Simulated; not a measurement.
# Tl_Ca in CaO (Fm-3m), charge +1, part 2 of 2

Wanted: the geometry of Tl_Ca at charge +1 in CaO (Fm-3m), and the states that it brings. We take a cell of 54 host atoms with 1 Ca taken out and 1 Tl put in.

Plane-wave PAW DFT, r2SCAN; relaxation and single points of a defect supercell at fixed charge in a uniform background.

So far: Set-up; Relaxation, r2SCAN.

### Step 2. Relaxation, r2SCAN (continued)

Level of this step: plane-wave PAW DFT, r2SCAN; relaxation of all atoms of a defect supercell at fixed charge in a uniform background; PAW set soft_1.

Relaxation path:

```
step  energy less that of the first step (eV)  largest force component (eV/Å)
   1                                   0.0000                          1.1271
   2                                  -0.0219                          1.1781
   3                                  -0.8561                          0.0695
   4                                  -0.8599                          0.0159
```

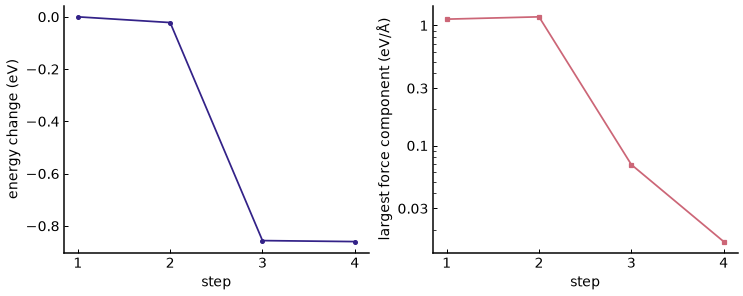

Energy and largest force along the relaxation.

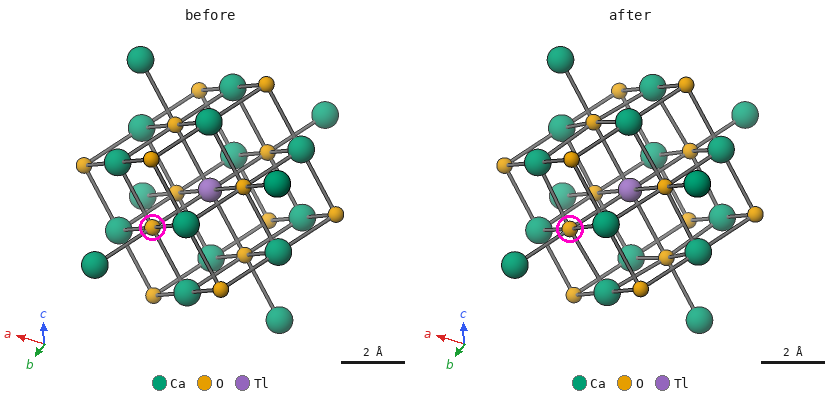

Before and after: the atoms that start within 5 Å of the centre. O50, which moves most, is ringed if it is among them.

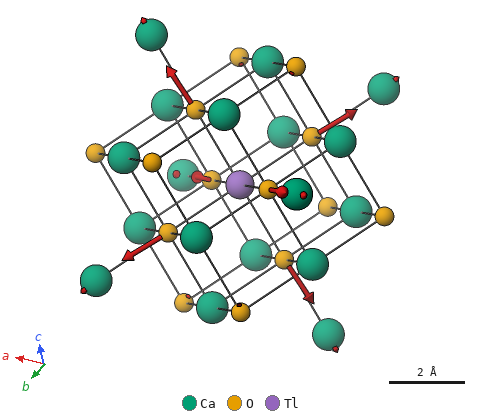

Displacements in the relaxation from the typed sites near the centre, exaggerated, the mean shift taken out; the longest in the cell stands for 0.11 Å.

The atoms that moved most (Å, from the sites as typed, ahead of the random displacement, the mean shift of all atoms taken out):

| atom | dx | dy | dz | length |
| --- | --- | --- | --- | --- |
| O50 | 0.000 | 0.005 | 0.114 | 0.114 |
| O44 | -0.113 | 0.001 | -0.001 | 0.113 |
| O28 | 0.000 | -0.005 | -0.112 | 0.112 |
| O32 | 0.002 | -0.112 | -0.006 | 0.112 |
| O34 | 0.112 | -0.001 | 0.001 | 0.112 |
| O46 | -0.002 | 0.111 | 0.006 | 0.111 |
| Ca7 | -0.019 | 0.001 | 0.001 | 0.019 |
| Ca23 | 0.018 | -0.001 | -0.001 | 0.018 |

The largest force component ends at 0.0159 eV/Å, within the tolerance of 0.02 eV/Å. The energy fell by 0.86 eV, counted from the randomly displaced start.

Neighbours of Tl51 at the end:

| atom | distance (Å) |
| --- | --- |
| O34 | 2.509 |
| O32 | 2.509 |
| O46 | 2.509 |
| O28 | 2.510 |
| O50 | 2.512 |
| O44 | 2.512 |
| Ca35 | 3.395 |
| Ca39 | 3.395 |
| Ca53 | 3.395 |
| Ca21 | 3.395 |
| Ca37 | 3.395 |
| Ca13 | 3.396 |
| Ca49 | 3.396 |
| Ca47 | 3.396 |
| Ca45 | 3.396 |
| Ca33 | 3.396 |

### Step 3. Single point on the relaxed structure

Defect states can disperse in a cell of this size, so the energy is taken again at a 2×2×2 shifted mesh, on the relaxed structure. This run also reports how far each state near the gap is spread, and the spin density at the nuclei.

The sampling is now a 2×2×2 shifted mesh.

Input file qp1_M2.point/input.yaml:

```yaml
crystal:
  checkpoint: "../qp1_M2.relax.run"
  host: checkpoint
total_charge: 1
basis:
  ecutwfc: 500
  xc_grid: 2
hamiltonian:
  xc: r2scan
  pseudopotentials: { kind: paw, paw: { folder: soft_1 } }
kpoints:
  mp_grid: { grid: [2, 2, 2], shift: [0.5, 0.5, 0.5] }
magnetization:
  spin_polarized: true
  initial_magnetization: 2
  spin_locking: { lock_magnetization: hard }
scf:
  occupations: { method: fermi_dirac, width: 0.01 }
  max_iter: 100
output:
  forces: true
  eigenvalues: true
  charged_corrections:
    epsilon: 3.85
    static_epsilon: 16.67
    defect_position: [0.666667, 0.666667, 0.333333]
  eigenstates: { localisation: true }
  populations: true
  efg: {}
checkpoint:
  read: "../qp1_M2.relax.run"
  write: "../qp1_M2.point.run"
  compress: false
  write_wavefunctions: false
  write_every: 100000
```

Launch:

```
$ dft run input.yaml --threads 4 --pin off --max-ram 15073MiB --backend cpu --events-out ev --progress --plain --runs-dir out
```

Numbers of over 12 decimals in the logs are rounded to 6 here.

What it wrote:

```text
[...]
crystal.checkpoint: the structure is that of <dir>, a `relax` run, at its step 4: its result, under r2scan at a charge of 1 e; 54 atoms read, 0 with a starting moment; crystal.structure_sha256 for this input is
Tl: output.efg is read without spin–orbit coupling, which moves field gradients at and beside such atoms by some per cent and up to a factor of two; PAW files take it under magnetization.noncollinear and magnetization.spin_orbit
[...]
Crystal: 54 atoms, lattice volume = 744.345 Å³
Basis set: ecut = 500 eV, 18883 PW (Γ), exchange–correlation on 150×150×150 points (8 copies of the dense FFT grid, shifted against one another)
Bands: 272, of which v1, the nominal top of the filled ones, is band 217 counted from 1 (216 counted from 0)
Symmetry: 1 space group operations
[...]
k-points: 4 of 8 (time reversal used)
[...]
Stability of the state it starts from, as read at its close in the collinear treatment: not read, because the mixer in use, unlike msr1, does not test its closes by its own steps (another_mixer); its run was given moments
Starting moments: Σ|m| = 2 μB on 54 of 54 sites; this step starts from the density that it was given
[...]
SCF iter   1: F=—  HF=-74280.983309 eV  |F-HF|=—  |Δ(HF+E_count)|=         —  Δρ=2.52e-3 (↑3.38e-4 ↓2.52e-3)  dr2=2.68e-2  dr2_τ=4.11e-4  dr2_m=1.09e-2  M=2.000 μB ∫|m|=2.354 μB  β_m=1.20  ethr=5.47e-6  ⟨swp⟩=17.2  Hψ=23117  notcnv=0  defer=34
[...]
spin=Collinear: Kerker preconditioning applied to the charge; magnetization (m = ρ↑ − ρ↓) channel mixes plain (no charge-response kernel on spin).
SCF iter   2: F=—  HF=-74280.988629 eV  |F-HF|=—  |Δ(HF+E_count)|=   5.32e-3  Δρ=1.32e-3 (↑8.88e-4 ↓1.32e-3)  dr2=2.29e-2  dr2_τ=1.03e-4  dr2_m=4.69e-4  M=2.000 μB ∫|m|=2.351 μB  β_m=1.20  ethr=5.47e-6  ⟨swp⟩=2.1  Hψ=3784  notcnv=0  defer=295  κ⁻¹=1.0e0(r=1)
[...]
SCF iter  12: F=-74280.992199 eV  HF=-74280.992199 eV  |F-HF|=1.13e-8  |Δ(HF+E_count)|=   4.05e-8  Δρ=1.11e-6 (↑9.16e-7 ↓1.11e-6)  dr2=1.59e-8  dr2_τ=4.63e-10  dr2_m=6.64e-10  M=2.000 μB ∫|m|=2.348 μB  ethr=1.85e-11  ⟨swp⟩=3.0  Hψ=4588  notcnv=0
SCF 1 converged in 12 iterations: F = -74280.992199 eV  dr2 = 1.59e-8
[...]
this state was not tested for a lower state beside it, because the mixer in use, unlike msr1, does not test its closes by its own steps (another_mixer; see scf.mixing.algorithm and scf.lower_state_search)
SCF converged after 12 iterations
Magnetization: 2.0000 μB (218.0000 up, 216.0000 down)
Absolute magnetization: 2.3252 μB (∫|ρ↑−ρ↓|, with the PAW one-centre terms)
[...]
Per-site moments (μB) at R_I (Å): [(0.00256373, 0.948828), (0.039048, 0.986381), (-0.00117525, 0.988577), [... 51 left out ...]
Free energy (F): -74280.992199 eV
[...]
Internal energy: -74280.986913 eV  (E = F + TS)
E sigma→0 (E₀):  -74280.989556 eV
Entropy (-TS):   -0.005286 eV (-0.098 meV/atom)
Fermi energy:    8.312975 (↑ 10.678881, ↓ 7.407972) eV
[...]
--- Forces (eV/Å), atoms counted from 1 ---
  atom   1  Ca     0.02233651     0.02560539     0.02312243
  atom   2  O     -0.00519546    -0.00203283     0.00686906
  [... 10 atoms left out ...]
  atom  13  Ca    -0.03436526    -0.00974420    -0.00111090
  [... 1 atom left out ...]
  atom  15  Ca     0.01115977     0.02848222     0.02383257
  [... 12 atoms left out ...]
  atom  28  O      0.01069431     0.03969923     0.00903853
  [... 3 atoms left out ...]
  atom  32  O      0.00113955     0.00625995     0.03866754
  [... 1 atom left out ...]
  atom  34  O     -0.01991253    -0.00715663    -0.01497591
  [... 4 atoms left out ...]
  atom  39  Ca     0.03716584     0.00436050     0.00020705
  [... 4 atoms left out ...]
  atom  44  O      0.02485627     0.00107693     0.01144398
  [... 1 atom left out ...]
  atom  46  O     -0.00169318    -0.00185762    -0.04206343
  [... 3 atoms left out ...]
  atom  50  O     -0.00988282    -0.03818051    -0.01876311
  atom  51  Tl    -0.00547825     0.00115732     0.00215927
  [... 3 atoms left out ...]
  max |Σ_I F_I| component: 7.60e-2 eV/Å
--- PAW observables at the nuclei: V_zz in 10²¹ V/m², potentials from the cell's mean, atoms counted from 1 ---
  [... 24 lines on atoms farther from the defect left out ...]
  atom  13  Ca V_zz =    +0.613790   η = 0.2813   by run symmetry: allowed
            electrostatic potential = -2217.032477 V   contact ρ = 41613.934913 e/Å³   contact ρ_s (e/Å³): all electrons -0.057378, valence -0.059437
  [... 2 lines on atoms farther from the defect left out ...]
  atom  15  Ca V_zz =    +0.575905   η = 0.4572   by run symmetry: allowed
[...]
atom  28  O  V_zz =    +4.021826   η = 0.0997   by run symmetry: allowed
[...]
atom  32  O  V_zz =    +4.078148   η = 0.0989   by run symmetry: allowed
[...]
atom  34  O  V_zz =    +4.159433   η = 0.0988   by run symmetry: allowed
[...]
atom  39  Ca V_zz =    +0.612365   η = 0.2126   by run symmetry: allowed
[...]
atom  44  O  V_zz =    +4.155170   η = 0.0994   by run symmetry: allowed
[...]
atom  46  O  V_zz =    +4.076317   η = 0.0992   by run symmetry: allowed
[...]
atom  50  O  V_zz =    +4.019662   η = 0.1012   by run symmetry: allowed
[...]
atom  51  Tl V_zz =    -0.195056   η = 0.1472   by run symmetry: allowed
[...]
--- Charged-cell corrections in eV (Makov–Payne, q = +1.000 e, ε = 3.850 of the electrons, 16.670 with the ions) ---
[...]
E_corr1          = +0.595995  (monopole, q²α_M/2εL)
  F Makov-Payne    = n/a  (the rows are of the electrons' constant alone; dft place-levels tells what screens the charge)
[...]
--- Band table (eV; the first three rows and the last of 8) ---
[...]
[... further k-points left out ...]
--- Löwdin populations: 54 sites ---
  site symbol       q [e]    m [muB]
     0     Ca      8.3272    -0.0001
     1      O      7.3424     0.0414
  [... 10 atoms left out ...]
    12     Ca      8.3208    -0.0007
  [... 1 atom left out ...]
    14     Ca      8.3208    -0.0006
  [... 12 atoms left out ...]
    27      O      7.1958     0.1617
  [... 3 atoms left out ...]
    31      O      7.1945     0.1641
  [... 1 atom left out ...]
    33      O      7.1922     0.1675
  [... 4 atoms left out ...]
    38     Ca      8.3208    -0.0007
  [... 4 atoms left out ...]
    43      O      7.1925     0.1680
  [... 1 atom left out ...]
    45      O      7.1947     0.1637
  [... 3 atoms left out ...]
    49      O      7.1958     0.1625
    50     Tl     12.7385     0.3029
  [... 3 atoms left out ...]
  spilling = 0.017057 (of n_electrons = 434.000000)
```

It took 4.4 min on 4 threads of Arm Neoverse V1, shared host; peak memory 5.4 GiB.

In the SCF lines HF is the Harris–Foulkes energy and dr2 the Hartree energy of the density residual, in eV; the loop may stop once dr2 is under the threshold and the program's other checks hold. Hψ counts applications of the Hamiltonian.

Under r2SCAN at a 2×2×2 shifted mesh the largest force component on this structure is 0.04 eV/Å.

States next to the filling edge at the first k-point, on the run's own zero (eigenstates.tsv). The participation number counts the atoms that a state is spread over, of 54; bands count from 0.

```csv
spin,band,energy (eV),occupation,participation,largest share on,share
down,209,7.178,1.00,25.5,O12,0.06
down,210,7.179,1.00,24.6,O24,0.07
down,211,7.179,1.00,24.7,O10,0.07
down,212,7.298,1.00,27.7,O30,0.05
down,213,7.302,1.00,12.8,O50,0.15
down,214,7.308,1.00,12.8,O44,0.17
down,215,7.493,0.00,29.6,O50,0.04
down,216,7.495,0.00,29.4,O44,0.05
down,217,9.860,0.00,6.7,Tl51,0.30
down,218,12.346,0.00,44.4,Ca5,0.03
down,219,12.394,0.00,43.9,Ca47,0.03
up,212,7.094,1.00,23.1,O26,0.06
up,213,7.094,1.00,24.0,O24,0.07
up,214,7.252,1.00,25.7,O54,0.06
up,215,7.370,1.00,26.7,O26,0.05
up,216,7.370,1.00,26.5,O26,0.05
up,217,9.174,1.00,6.5,Tl51,0.31
up,218,12.340,0.00,44.7,Ca5,0.03
up,219,12.393,0.00,44.0,Ca47,0.03
up,220,12.396,0.00,44.1,Ca5,0.03
up,221,12.824,0.00,41.5,Ca49,0.04
up,222,12.870,0.00,43.0,Ca11,0.04
```

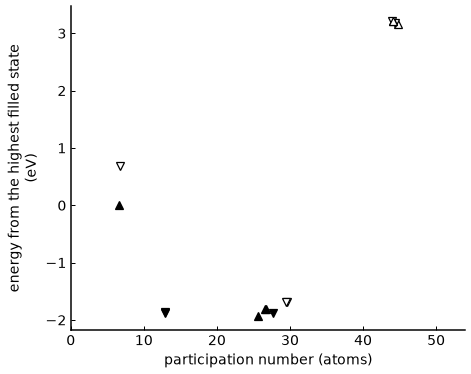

States next to the filling edge at the first k-point: energy against spread. Filled marks are occupied, open marks empty; triangles up and down are the spins.

Valence electrons by atom (Löwdin), nearest atoms first, with the excess over far atoms of the same element, which can also hold differences between inequivalent host sites (the log counts sites from 0):

```csv
atom,distance from the centre (Å),electrons,excess
Tl51,0.01,12.739,-
O50,2.51,7.196,-0.146
O46,2.51,7.195,-0.147
O34,2.51,7.192,-0.150
O32,2.51,7.194,-0.147
O44,2.51,7.193,-0.149
O28,2.52,7.196,-0.146
Ca39,3.39,8.321,-0.009
```

The largest moments in the atoms' spheres: Tl51 0.19, O44 0.16, O34 0.16, O32 0.16, O46 0.16, O50 0.16 μB.

Isotropic hyperfine couplings from the contact spin densities (Fermi contact term with core polarisation, no dipolar part), the largest:

| atom | isotope | distance from the centre (Å) | contact spin density (e/Å³) | A (MHz) |
| --- | --- | --- | --- | --- |
| Tl51 | 205Tl | 0.01 | 242 | 47063.3 |
| O34 | 17O | 2.51 | 0.644 | -28.9 |
| O44 | 17O | 2.51 | 0.643 | -28.9 |
| O32 | 17O | 2.51 | 0.642 | -28.8 |
| O46 | 17O | 2.51 | 0.641 | -28.8 |
| O50 | 17O | 2.51 | 0.638 | -28.6 |
| O28 | 17O | 2.52 | 0.637 | -28.6 |
| O6 | 17O | 7.19 | 0.0854 | -3.8 |
| O38 | 17O | 5.36 | 0.0377 | -1.7 |
| O36 | 17O | 5.36 | 0.0377 | -1.7 |

From the caveats of place-levels on the r2SCAN run of this state at a 2×2×2 shifted mesh, each cut to its opening words:

- charge +1 (2 μB): it parts from the run at its places by a charge that spreads by about 4 Å along one vector (1.4 Å or more is wide), by its potential at epsilon 3.85, taken for [...]
- charge +1 (2 μB): its alignment with the host at atomic sites is doubtful: the cell is too small to show whether the defect's potential has decayed: take a larger one
- charge +1 (2 μB): its moments are held at its close (magnetization.spin_locking), by a field of 0.902 eV a Bohr magneton, and its energy and levels are of the state that this [...]
- charge +1 (2 μB): flagged: stability check not made

### Step 4. Outcome

```
charge                                                                 : +1
total moment                                                           : 2.00 μB, locked in the input
energy over the lowest state of this charge, uncorrected               : 2.35 eV
energy gained in the first finished relaxation of this state as set up : 0.86 eV, from the randomly displaced start
largest displacement from the ideal sites                              : 0.11 Å
neighbours of Tl51                                                     : O 2.51, O 2.51, O 2.51, O 2.51, O 2.51, O 2.51 Å
correction by place-levels, image charge and alignment (r2SCAN)        : 0.21 eV
move of Tl51 off its site                                              : 0.00 Å
states at the filling edge                                             : filled in part
largest moment in an atom's sphere                                     : 0.19 μB on Tl51
```

At charge +1 the cell relaxes by 0.86 eV from its start (a figure that depends in part on that start) in its first finished relaxation; after the last one (r2SCAN) atoms stand up to 0.11 Å from the ideal sites. place-levels (r2SCAN) holds charge +1 at 0 μB (lowest) and 2 μB (2.26 eV over the lowest), and puts (+1/0) at 2.08 eV above the valence top, with a gap of 4.20 eV. Another run of this charge, with another spin or start, lies 2.35 eV lower under r2SCAN at a 2×2×2 shifted mesh, so this is not the ground state. The energy fell by 0.860 eV from the randomly displaced start; against the sites as typed, O50 ends farthest off, by 0.11 Å, once the mean shift is taken out. Under r2SCAN at a 2×2×2 shifted mesh, some levels at the filling edge are filled in part, under a smearing of 0.01 eV. Keep in mind: r2SCAN makes the gap too small and tends to spread out bound carriers; spin–orbit coupling, which can matter with heavy atoms, is left out.

[Logs are printed without paths, hosts, clocks, repeated set-up lines and the standing remarks that a program may print on its own settings, such as how far it seeks lower states.]

[Hosts, paths, dates, database ids (printed as entryN), source tags and the programs' standing remarks are cut or masked in the printed files.]

[A defect's name tells the site on which it was built; relaxed atoms can leave that site.]

[For some hosts the program warned that the k-mesh of the response run may be too coarse for force constants and the static dielectric constant; such warnings are not shown here.]
